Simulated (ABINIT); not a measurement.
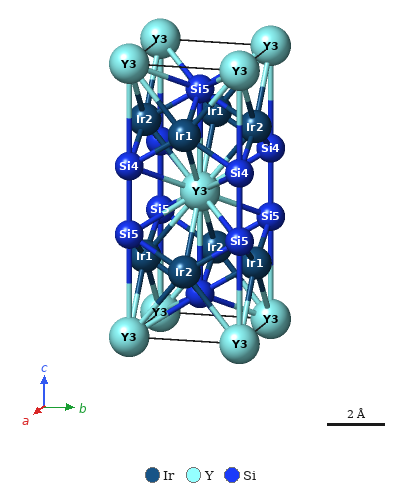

Figure 1. The structure as given in the input (ball-and-stick view of the cell 2 times as large as that of the calculation, set on its symmetry axes, seen slightly off an axis; atoms are numbered from 1 in the order of the input). An atom can appear more than once, as a periodic image.

## Positron calculation, with input and output: YIr$_{2}$Si$_{2}$ (part 1 of 2)

The run: positron calculation of YIr$_{2}$Si$_{2}$ (I4/mmm, 5 atoms in the cell). Method and program: Kohn-Sham DFT of a periodic cell, PBEsol, JTH PAW PBE v2.0, no spin polarisation (ABINIT 10.8.3).

The structure derives from an entry of the Crystallography Open Database.

The input:
```
# Datasets
ndtset 2

# Pseudopotentials
pp_dirpath "./"
pseudos "Ir.GGA_PBE-JTH.xml, Y.GGA_PBE-JTH.xml, Si.GGA_PBE-JTH.xml"

# Structure
acell 10.8109027135 10.8109027135 10.8109027135
rprim
    -0.3539663157     0.3539663157     0.8656879893
     0.3539663157    -0.3539663157     0.8656879893
     0.3539663157     0.3539663157    -0.8656879893
ntypat 3
znucl 77 39 14
natom 5
typat 1 1 2 3 3
xred
            1/4            3/4            1/2
            3/4            1/4            1/2
            0.0            0.0            0.0
            5/8            5/8            0.0
            3/8            3/8            0.0

# Plane-wave basis
ecut 326.536635 eV
pawecutdg 24.0

# Exchange and correlation
ixc -116133

# SCF cycle
nstep 80

# Output
iomode 3
prteig 0
prtebands 0
prtwf 0

# Dataset 1: electrons
kptopt1 1
ngkpt1 6 6 6
nshiftk1 1
shiftk1 0.0 0.0 0.0
nband1 30
occopt1 3
tsmear1 0.00734986
tolvrs1 1.0e-10
prtden1 1

# Dataset 2: positron in the electrons' density
positron2 1
ixcpositron2 11
getden2 1
kptopt2 0
nkpt2 1
kpt2 0.0 0.0 0.0
nband2 1
occopt2 2
occ2 1.0
posocc2 1.0
toldfe2 1.0e-7
nline2 10
nnsclo2 2
optforces2 0
optstress2 0
prtden2 0
```

Launch command:
```bash
abinit run.abi > log 2>&1
```

Output:
```
.Version 10.8.3 of ABINIT
 DATASET    1 : space group I4/m m m (#139); Bravais tI (body-center tetrag.)
================================================================================
 Values of the parameters that define the memory need for DATASET  1.
     intxc =       0    ionmov =       0      iscf =      17    lmnmax =      18
     lnmax =       6     mgfft =      36  mpssoang =       3    mqgrid =    3001
     natom =       5  nloc_mem =       2    nspden =       1   nspinor =       1
    nsppol =       1      nsym =      16    n1xccc =       1    ntypat =       3
    occopt =       3   xclevel =       2
       mpw =        1126          nfft =       46656          nkpt =          30
 PAW method is used; the additional fine FFT grid is defined by:
   mgfftf=        48    nfftf =    110592
================================================================================
================================================================================

 DATASET    2 : space group I4/m m m (#139); Bravais tI (body-center tetrag.)
================================================================================
 Values of the parameters that define the memory need for DATASET  2.
     intxc =       0    ionmov =       0      iscf =      17    lmnmax =      18
     lnmax =       6     mgfft =      36  mpssoang =       3    mqgrid =    3001
     natom =       5  nloc_mem =       2    nspden =       1   nspinor =       1
    nsppol =       1      nsym =      16    n1xccc =       1    ntypat =       3
    occopt =       2   xclevel =       2
       mpw =         540          nfft =       46656          nkpt =           1
 PAW method is used; the additional fine FFT grid is defined by:
   mgfftf=        48    nfftf =    110592
================================================================================
================================================================================

--------------------------------------------------------------------------------
------------- Echo of variables that govern the present computation ------------
--------------------------------------------------------------------------------
 -outvars: echo values of preprocessed input variables --------
            acell      1.0810902714E+01  1.0810902714E+01  1.0810902714E+01 Bohr
              amu      1.92220000E+02  8.89058500E+01  2.80855000E+01
             ecut      1.20000000E+01 Hartree
           getden1          0
           getden2          1
              ixc     -116133
      ixcpositron1          1
      ixcpositron2         11
           jdtset        1    2
           kptopt1          1
           kptopt2          0
         kptrlatt        6    0    0      0    6    0      0    0    6
          kptrlen1     4.59203448E+01
          kptrlen2     3.00000000E+01
            natom           5
            nband1         30
            nband2          1
           ndtset           2
            ngfft          36      36      36
          ngfftdg          48      48      48
             nkpt1         30
             nkpt2          1
            nline1          4
            nline2         10
           nnsclo1          0
           nnsclo2          2
            nstep          80
             nsym          16
           ntypat           3
           occopt1          3
           occopt2          2
        optforces1          2
        optforces2          0
        optstress1          1
        optstress2          0
        pawecutdg      2.40000000E+01 Hartree
         positron1          0
         positron2          1
           prtden1          1
           prtden2          0
        prtebands           0
           prteig           0
            prtwf           0
            rprim     -3.5396631570E-01  3.5396631570E-01  8.6568798930E-01
                       3.5396631570E-01 -3.5396631570E-01  8.6568798930E-01
                       3.5396631570E-01  3.5396631570E-01 -8.6568798930E-01
           shiftk1     0.00000000E+00  0.00000000E+00  0.00000000E+00
           shiftk2     5.00000000E-01  5.00000000E-01  5.00000000E-01
          spgroup         139
           toldfe1     0.00000000E+00 Hartree
           toldfe2     1.00000000E-07 Hartree
           tolvrs1     1.00000000E-10
           tolvrs2     0.00000000E+00
           tsmear1     7.34986000E-03 Hartree
           tsmear2     1.00000000E-02 Hartree
            typat      1  1  2  3  3
           useylm           1
           xangst      2.0249999989E+00  1.2259180812E-16  2.4762499984E+00
                       1.2259180812E-16  2.0249999989E+00  2.4762499984E+00
                       0.0000000000E+00  0.0000000000E+00  0.0000000000E+00
                      -1.6120574354E-18  1.8751396437E-17  6.1906249960E+00
                       5.1418017006E-18  5.1418017006E-18  3.7143749976E+00
            xcart      3.8266954029E+00  2.3166494262E-16  4.6794343163E+00
                       2.3166494262E-16  3.8266954029E+00  4.6794343163E+00
                       0.0000000000E+00  0.0000000000E+00  0.0000000000E+00
                      -3.0463470522E-18  3.5435003745E-17  1.1698585791E+01
                       9.7165970079E-18  9.7165970079E-18  7.0191514744E+00
             xred      2.5000000000E-01  7.5000000000E-01  5.0000000000E-01
                       7.5000000000E-01  2.5000000000E-01  5.0000000000E-01
                       0.0000000000E+00  0.0000000000E+00  0.0000000000E+00
                       6.2500000000E-01  6.2500000000E-01  4.2319355584E-18
                       3.7500000000E-01  3.7500000000E-01  2.5391613350E-18
            znucl       77.00000   39.00000   14.00000

================================================================================

 chkinp: Checking input parameters for consistency, jdtset=   1.

 chkinp: Checking input parameters for consistency, jdtset=   2.

================================================================================
== DATASET  1 ==================================================================

--- !DatasetInfo
iteration_state: {dtset: 1, }
dimensions: {natom: 5, nkpt: 30, mband: 30, nsppol: 1, nspinor: 1, nspden: 1, mpw: 1126, }
cutoff_energies: {ecut:  12.0, pawecutdg:  24.0, }
electrons: {nelect:   4.90000000E+01, charge:   0.00000000E+00, occopt:   3.00000000E+00, tsmear:   7.34986000E-03, }
meta: {optdriver: 0, ionmov: 0, optcell: 0, iscf: 17, paral_kgb: 0, }
...

 Real(R)+Recip(G) space primitive vectors, cartesian coordinates (Bohr,Bohr^-1):
 R(1)= -3.8266954  3.8266954  9.3588686  G(1)=  0.0000000  0.1306610  0.0534253
 R(2)=  3.8266954 -3.8266954  9.3588686  G(2)=  0.1306610  0.0000000  0.0534253
 R(3)=  3.8266954  3.8266954 -9.3588686  G(3)=  0.1306610  0.1306610  0.0000000
 Unit cell volume ucvol=  5.4819003E+02 bohr^3
 Angles (23,13,12)=  1.38539789E+02  1.38539789E+02  6.00772846E+01 degrees

 Coarse grid specifications (used for wave-functions):

 getcut: wavevector=  0.0000  0.0000  0.0000  ngfft=  36  36  36
         ecut(hartree)=     12.000   => boxcut(ratio)=   2.13871

 Fine grid specifications (used for densities):

 getcut: wavevector=  0.0000  0.0000  0.0000  ngfft=  48  48  48
         ecut(hartree)=     24.000   => boxcut(ratio)=   2.01330

--- Pseudopotential description ------------------------------------------------
- pspini: atom type   1  psp file is ./Ir.GGA_PBE-JTH.xml
 Pseudopotential format is: paw10
 basis_size (lnmax)=  6 (lmn_size= 18), orbitals=   0   0   1   1   2   2
 Spheres core radius: rc_sph= 2.51065676
 Shapefunction is SIN type: shapef(r)=[sin(pi*r/rshp)/(pi*r/rshp)]**2
 Radius for shape functions =  2.20407242
 Compensation charge density is not taken into account in XC energy/potential

- pspini: atom type   2  psp file is ./Y.GGA_PBE-JTH.xml
 Pseudopotential format is: paw10
 basis_size (lnmax)=  6 (lmn_size= 18), orbitals=   0   0   1   1   2   2
 Spheres core radius: rc_sph= 2.22006614
 Shapefunction is BESSEL type: shapef(r,l)=aa(1,l)*jl(q(1,l)*r)+aa(2,l)*jl(q(2,l)*r)
 Radius for shape functions =  1.86063522
 Compensation charge density is not taken into account in XC energy/potential

- pspini: atom type   3  psp file is ./Si.GGA_PBE-JTH.xml
 Pseudopotential format is: paw10
 basis_size (lnmax)=  4 (lmn_size=  8), orbitals=   0   0   1   1
 Spheres core radius: rc_sph= 1.90944987
 Shapefunction is BESSEL type: shapef(r,l)=aa(1,l)*jl(q(1,l)*r)+aa(2,l)*jl(q(2,l)*r)
 Radius for shape functions =  1.60149249
 Compensation charge density is not taken into account in XC energy/potential

   4.63845584E+03                                ecore*ucvol(ha*bohr**3)
--------------------------------------------------------------------------------

================================================================================

--- !BeginCycle
iteration_state: {dtset: 1, }
solver: {iscf: 17, nstep: 80, nline: 4, wfoptalg: 10, }
tolerances: {tolvrs: 1.00E-10, }
...

     iter   Etot(hartree)      deltaE(h)  residm     nres2
 ETOT  1  -197.53326883353    -1.975E+02 2.072E+01 2.832E+01
 ETOT  2  -201.17393961141    -3.641E+00 3.973E-02 1.253E+01
 ETOT  3  -201.11119157202     6.275E-02 2.411E-02 1.559E+00
 ETOT  4  -201.11083142794     3.601E-04 1.014E-02 9.533E-01
 ETOT  5  -201.10553840248     5.293E-03 4.922E-03 8.330E-02
 ETOT  6  -201.10590220625    -3.638E-04 3.334E-03 2.486E-02
 ETOT  7  -201.10605478339    -1.526E-04 2.435E-03 5.245E-03
 ETOT  8  -201.10611714996    -6.237E-05 3.039E-03 1.926E-03
 ETOT  9  -201.10614352431    -2.637E-05 1.563E-03 2.968E-04
 ETOT 10  -201.10615752394    -1.400E-05 1.442E-03 3.316E-05
 ETOT 11  -201.10616350802    -5.984E-06 5.553E-04 4.190E-05
 ETOT 12  -201.10616614659    -2.639E-06 7.108E-04 4.406E-07
 ETOT 13  -201.10616746889    -1.322E-06 4.305E-04 3.769E-06
 ETOT 14  -201.10616810622    -6.373E-07 7.138E-04 2.825E-08
 ETOT 15  -201.10616843773    -3.315E-07 3.753E-04 3.511E-07
 ETOT 16  -201.10616861107    -1.733E-07 5.674E-04 1.460E-08
 ETOT 17  -201.10616870388    -9.281E-08 2.660E-04 1.017E-07
 ETOT 18  -201.10616875420    -5.031E-08 3.755E-04 1.359E-08
 ETOT 19  -201.10616878185    -2.765E-08 1.641E-04 3.388E-08
 ETOT 20  -201.10616879715    -1.530E-08 2.221E-04 1.300E-08
 ETOT 21  -201.10616880561    -8.454E-09 9.387E-05 9.784E-09
 ETOT 22  -201.10616881034    -4.736E-09 1.241E-04 3.549E-09
 ETOT 23  -201.10616881303    -2.693E-09 6.567E-05 7.002E-09
 ETOT 24  -201.10616881455    -1.517E-09 6.772E-05 3.870E-09
 ETOT 25  -201.10616881540    -8.498E-10 6.912E-05 2.468E-09
 ETOT 26  -201.10616881586    -4.626E-10 4.302E-05 1.976E-10
 ETOT 27  -201.10616881615    -2.884E-10 7.035E-05 6.365E-10
 ETOT 28  -201.10616881631    -1.532E-10 4.290E-05 1.567E-10
 ETOT 29  -201.10616881639    -8.740E-11 6.923E-05 2.265E-10
 ETOT 30  -201.10616881644    -4.522E-11 4.139E-05 5.598E-11

 At SCF step   30       nres2   =  5.60E-11 < tolvrs=  1.00E-10 =>converged.

 Cartesian components of stress tensor (hartree/bohr^3)
  sigma(1 1)=  1.42897119E-05  sigma(3 2)=  0.00000000E+00
  sigma(2 2)=  1.42897119E-05  sigma(3 1)=  0.00000000E+00
  sigma(3 3)=  8.70799113E-06  sigma(2 1)=  0.00000000E+00

--- !ResultsGS
iteration_state: {dtset: 1, }
comment   : Summary of ground state results
lattice_vectors:
- [ -3.8266954,   3.8266954,   9.3588686, ]
- [  3.8266954,  -3.8266954,   9.3588686, ]
- [  3.8266954,   3.8266954,  -9.3588686, ]
lattice_lengths: [  10.81090,   10.81090,   10.81090, ]
lattice_angles: [138.540, 138.540,  60.077, ] # degrees, (23, 13, 12)
lattice_volume:   5.4819003E+02
convergence: {deltae: -4.522E-11, res2:  5.598E-11, residm:  4.139E-05, diffor: null, }
etotal    :  -2.01106169E+02
entropy   :   0.00000000E+00
fermie    :   4.27792797E-01
cartesian_stress_tensor: # hartree/bohr^3
- [  1.42897119E-05,   0.00000000E+00,   0.00000000E+00, ]
- [  0.00000000E+00,   1.42897119E-05,   0.00000000E+00, ]
- [  0.00000000E+00,   0.00000000E+00,   8.70799113E-06, ]
pressure_GPa:  -3.6568E-01
xred      :
- [  2.5000E-01,   7.5000E-01,   5.0000E-01, Ir]
- [  7.5000E-01,   2.5000E-01,   5.0000E-01, Ir]
- [  0.0000E+00,   0.0000E+00,   0.0000E+00,  Y]
- [  6.2500E-01,   6.2500E-01,   4.2319E-18, Si]
- [  3.7500E-01,   3.7500E-01,   2.5392E-18, Si]
cartesian_forces: # hartree/bohr
- [  8.24635511E-32,   6.93889390E-19,   2.52870599E-31, ]
- [  2.88610323E-31,   6.93889390E-19,   1.14147422E-48, ]
- [ -1.23683221E-31,   6.93889390E-19,  -0.00000000E+00, ]
- [ -1.48256272E-18,  -7.88673332E-19,  -1.72639263E-02, ]
- [  1.48256272E-18,  -1.29299484E-18,   1.72639263E-02, ]
force_length_stats: {min:   6.93889390E-19, max:   1.72639263E-02, mean:   6.90557053E-03, }
...

 Integrated electronic density in atomic spheres:
 ------------------------------------------------
 Atom  Sphere_radius  Integrated_density
    1        2.51066         13.74698233
    2        2.51066         13.74698233
    3        2.22007          8.05622534
    4        1.90945          1.59639676
    5        1.90945          1.59639676

================================================================================

 ----iterations are completed or convergence reached----

 Mean square residual over all n,k,spin=   13.590E-08; max=  41.393E-06
 reduced coordinates (array xred) for    5 atoms
       0.250000000000      0.750000000000      0.500000000000
       0.750000000000      0.250000000000      0.500000000000
       0.000000000000      0.000000000000      0.000000000000
       0.625000000000      0.625000000000      0.000000000000
       0.375000000000      0.375000000000      0.000000000000
 rms dE/dt=  1.0219E-01; max dE/dt=  1.6157E-01; dE/dt below (all hartree)
    1      -0.000000000000     -0.000000000000      0.000000000000
    2       0.000000000000      0.000000000000     -0.000000000000
    3       0.000000000000      0.000000000000      0.000000000000
    4       0.161570818572      0.161570818572     -0.161570818572
    5      -0.161570818572     -0.161570818572      0.161570818572
```

Cost: the ABINIT run behind this (5 atoms in its input) took 2.5 min of wall time on one thread of Arm Neoverse V1. The host was shared with other jobs, which can slow a run.
